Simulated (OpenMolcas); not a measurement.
Run report: Pa⁴⁺, multiconfigurational calculation

Pa⁴⁺, among 6 point charges of −1.5 e at 2.59 Å, octahedron (Oh), whose field is part of the energies. Computed at this level: state-averaged CASSCF, active space 1 electron in the shell 5f, basis ANO-RCC-VTZP, DKH2 scalar Hamiltonian, spin-orbit coupling by RASSI with atomic mean-field integrals (OpenMolcas).

Input:
```
&GATEWAY
Coord
1

Pa 0.0 0.0 0.0
Basis=ANO-RCC-VTZP
Group=XYZ
NoMove
AngMom=0.0 0.0 0.0
AMFI
XField
3 Angstrom 0
2.590000 0.000000 0.000000 -1.500000
0.000000 2.590000 0.000000 -1.500000
0.000000 0.000000 2.590000 -1.500000
&SEWARD
&RASSCF
FileOrb=start.orb
Symmetry=2
Spin=2
nActEl=1 0 0
Inactive=21 22
Ras2=0 7
CIRoot=7 7 1
SDav=7
CIMx=300
Iter=120 100
PrWF=0.3
OrbListing=Nothing
MaxOrb=0
>>> COPY $Project.JobIph JOB001
&RASSI
NrOfJobIphs=1 7
1 2 3 4 5 6 7
IphNames
JOB001
EJob
SpinOrbit
DIPRint=1.0
SOCoupling=1000.0
Subsets=2
Property=9
'ANGMOM' 1 'ANGMOM' 2 'ANGMOM' 3 'MLTPL  1' 1 'MLTPL  1' 2 'MLTPL  1' 3
'AMFI' 1 'AMFI' 2 'AMFI' 3
SOProperty=3
'ANGMOM' 1 'ANGMOM' 2 'ANGMOM' 3
```

The file start.orb holds starting orbitals from an earlier step. A driver script formed the levels outside the program, from RASSI's spin-orbit matrix and the active-space energies, averaged over the components of each term or state.

Run as:
```bash
OMP_NUM_THREADS=1 MOLCAS_MEM=2252 MOLCAS_PROJECT=a pymolcas a.inp > a.log  # once for each step of the input, in one work folder
```

Log (extracts):
```
--- SEWARD ---
Basis set label: PA.ANO-RCC...9S8P6D4F2G1H.

      Electronic valence basis set:
      ------------------
      Associated Effective Charge  91.000000 au
      Associated Actual Charge     91.000000 au
      Nuclear Model: Point charge

      Shell  nPrim  nBasis  Cartesian Spherical Contaminant
         s      27       9        X
         p      24       8        X
         d      18       6                 X
         f      14       4                 X
         g       6       2                 X
         h       3       1                 X
                  Relativistic Douglas-Kroll-Hess integrals:
                    - DKH order of Hamiltonian: 2
                    - DKH order of Properties : 0
                  Atomic mean-field integrals
--- RASSCF ---
Wave function specifications:
      -----------------------------

      Number of closed shell electrons          86
      Number of electrons in active shells       1
      Max number of holes in RAS1 space          0
      Max nr of electrons in RAS3 space          0
      Number of inactive orbitals               43
      Number of active orbitals                  7
      Number of secondary orbitals              70
      Spin quantum number                      0.5
      State symmetry                             2
Orbital specifications:
      -----------------------

      Symmetry species                           1   2
                                                ag  au
      Frozen orbitals                            0   0
      Inactive orbitals                         21  22
      Active orbitals                            0   7
      RAS1 orbitals                              0   0
      RAS2 orbitals                              0   7
      RAS3 orbitals                              0   0
      Secondary orbitals                        36  34
      Deleted orbitals                           0   0
      Number of basis functions                 57  63
      Number of CSFs                             7
      Number of root(s) required                 7
      Iter CI   SX   CI       RASSCF       Energy    max ROT     max BLB   max BLB  Level Ln srch  Step   QN
          iter iter root      energy       change     param      element    value   shift minimum  type update
 Nr of preliminary CI iterations:   1
      Total energies have been shifted. Add               -27000.00 au
        1   1   11    0  -182.69081635    0.00E+00  -1.59E-01*  21  31 2  2.09E-01*  0.17   0.00    SX    NO
        2   1   11    0  -182.77731556   -8.65E-02*  3.10E-02   17  31 1  6.59E-02*  0.32   0.00    SX    NO
        3   1   10    0  -182.78344205   -6.13E-03*  8.32E-03   13  26 2  1.69E-02*  0.28   0.00    SX    NO
        4   1    9    0  -182.78409715   -6.55E-04*  3.79E-03   16  30 1  7.08E-03*  0.30   0.00    SX    NO
        5   1    9    0  -182.78417715   -8.00E-05*  7.38E-04   18  32 1 -2.23E-03*  0.29   0.76    QN   YES
        6   1    8    0  -182.78418838   -1.12E-05* -1.37E-04   22  26 2  3.61E-04*  0.29   1.07    QN   YES
        7   1    7    0  -182.78418874   -3.57E-07* -5.86E-05   22  26 2  1.65E-04*  0.29   1.43    LS   YES
        8   1    7    0  -182.78418877   -3.50E-08*  3.67E-05   22  26 2  8.10E-05   0.29   1.00    QN   YES
        9   1    6    0  -182.78418880   -2.51E-08* -2.13E-05   21  31 2 -3.36E-05   0.29   1.37    QN   YES
       10   1    5    0  -182.78418880   -3.58E-09   1.19E-05   21  24 1  5.11E-06   0.29   1.01    QN   YES
      Convergence after 10 iterations
       11   1    5    0  -182.78418880   -2.18E-11   1.19E-05   13  26 2  8.30E-07   0.29   1.01    QN   YES
      Natural orbitals and occupation numbers for root  1
      sym 2:   0.000000   1.000000  -0.000000  -0.000000   0.000000  -0.000000   0.000000
      Natural orbitals and occupation numbers for root  2
      sym 2:   0.000000   0.000000   0.000000   0.000000  -0.000000   1.000000   0.000000
      Natural orbitals and occupation numbers for root  3
      sym 2:  -0.000000  -0.000000   1.000000  -0.000000  -0.000000   0.000000  -0.000000
::    RASSCF root number  1 Total energy: -27182.78973660
::    RASSCF root number  2 Total energy: -27182.78553603
::    RASSCF root number  3 Total energy: -27182.78553603
::    RASSCF root number  4 Total energy: -27182.78553603
::    RASSCF root number  5 Total energy: -27182.78099231
::    RASSCF root number  6 Total energy: -27182.78099231
::    RASSCF root number  7 Total energy: -27182.78099231
--- RASSI ---
SPIN-FREE ENERGIES:
  (Shifted by EMIN (a.u.) =     -27182.7897366000)

 SF State       Relative EMIN(au)   Rel lowest level(eV)    D:o, cm**(-1)      L_eff

     1             0.0000000000        0.0000000000              0.0000         3.0
     2             0.0042005668        0.1143032457            921.9179         3.0
     3             0.0042005668        0.1143032457            921.9179         3.0
     4             0.0042005668        0.1143032457            921.9179         3.0
     5             0.0087442939        0.2379443588           1919.1507         3.0
     6             0.0087442939        0.2379443588           1919.1507         3.0
     7             0.0087442939        0.2379443588           1919.1507         3.0
     Dipole printing threshold changed to   1.00000000E+00
Eigenvalues of complex Hamiltonian:
   -----------------------------------
  (Shifted by EMIN (a.u.) =     -27182.7897366000)

 SO State       Relative EMIN(au)   Rel lowest level(eV)    D:o, cm**(-1)     J-value

     1            -0.0142482397        0.0000000000              0.0000         2.0
     2            -0.0142482397        0.0000000000              0.0000         2.0
     3            -0.0096872820        0.1241099813           1001.0145         2.5
     4            -0.0096872820        0.1241099813           1001.0145         2.5
     5            -0.0096872818        0.1241099878           1001.0146         1.4
     6            -0.0096872818        0.1241099878           1001.0146         1.4
     7             0.0143089441        0.7770805583           6267.5774         2.8
     8             0.0143089441        0.7770805583           6267.5774         2.8
     9             0.0184657594        0.8901932639           7179.8929         3.1
    10             0.0184657594        0.8901932639           7179.8929         3.1
    11             0.0184657599        0.8901932785           7179.8930         2.5
    12             0.0184657599        0.8901932785           7179.8930         2.5
    13             0.0212169222        0.9650562200           7783.7033         2.8
    14             0.0212169222        0.9650562200           7783.7033         2.8
Weights of the five most important spin-orbit-free states for each spin-orbit state.

 SO State  Total energy (au)           Spin-free states, spin, and weights
 -------------------------------------------------------------------------------------------------------
    1        -0.014248       1 0.5  0.5011    4 0.5  0.1663    3 0.5  0.1663    2 0.5  0.1663    6 0.5  0.0000
    2        -0.014248       1 0.5  0.5011    4 0.5  0.1663    3 0.5  0.1663    2 0.5  0.1663    6 0.5  0.0000
    3        -0.009687       5 0.5  0.3763    3 0.5  0.2246    4 0.5  0.2050    6 0.5  0.1108    7 0.5  0.0797
    4        -0.009687       5 0.5  0.3763    3 0.5  0.2246    4 0.5  0.2050    6 0.5  0.1108    7 0.5  0.0797
    5        -0.009687       7 0.5  0.2982    2 0.5  0.2853    6 0.5  0.2671    4 0.5  0.0837    3 0.5  0.0642
    6        -0.009687       7 0.5  0.2982    2 0.5  0.2853    6 0.5  0.2671    4 0.5  0.0837    3 0.5  0.0642
    7         0.014309       1 0.5  0.4989    2 0.5  0.1670    3 0.5  0.1670    4 0.5  0.1670    6 0.5  0.0000
    8         0.014309       1 0.5  0.4989    2 0.5  0.1670    3 0.5  0.1670    4 0.5  0.1670    6 0.5  0.0000
    9         0.018466       2 0.5  0.3747    7 0.5  0.2217    6 0.5  0.2113    4 0.5  0.1020    3 0.5  0.0902
   10         0.018466       2 0.5  0.3747    7 0.5  0.2216    6 0.5  0.2113    4 0.5  0.1019    3 0.5  0.0902
   11         0.018466       5 0.5  0.2886    3 0.5  0.2877    4 0.5  0.2759    6 0.5  0.0775    7 0.5  0.0671
   12         0.018466       5 0.5  0.2886    3 0.5  0.2877    4 0.5  0.2760    6 0.5  0.0775    7 0.5  0.0672
```

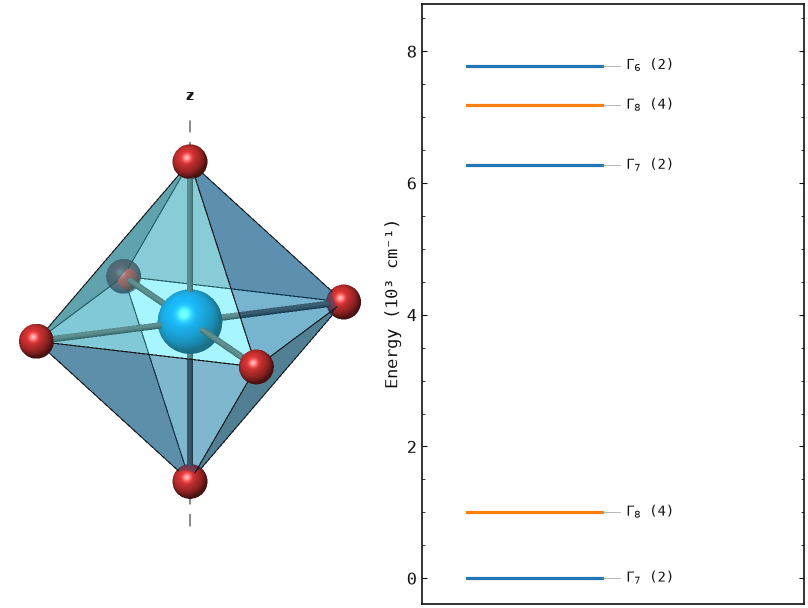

*Pa⁴⁺ (5f) among 6 point charges of −1.5 e at 2.59 Å, arranged as: octahedron (Oh), with its levels. Labels give the representation in O, Td, D4 or D3 as the site allows (double group for half-integer spin) where it could be assigned and, in brackets, the degeneracy; spin-free states, where drawn, share the zero of the spin-orbit levels.*

The ground level is Γ₇, a Kramers doublet, 100 % from states of spin multiplicity 2, effective J = 2.51, with |mJ| = 3/2 the largest share (83 %). Its principal g values are 1.31, 1.31 and 1.31, isotropic. The next level lies at 1,000 cm⁻¹ (Γ₈). The lowest J multiplet spreads over 1,000 cm⁻¹.

Summary:

| quantity | value |
| --- | --- |
| outcome | converged |
| energy of the lowest spin-free term | −27182.78974 hartree |
| energy of the lowest spin-orbit level | −27182.80398 hartree |
| largest spread among components of a term | 0.0 cm⁻¹ |
| hardware | 1 CPU thread, shared host |
| wall time | 3.8 s |

Remarks:

Limits: point charges have no covalency.
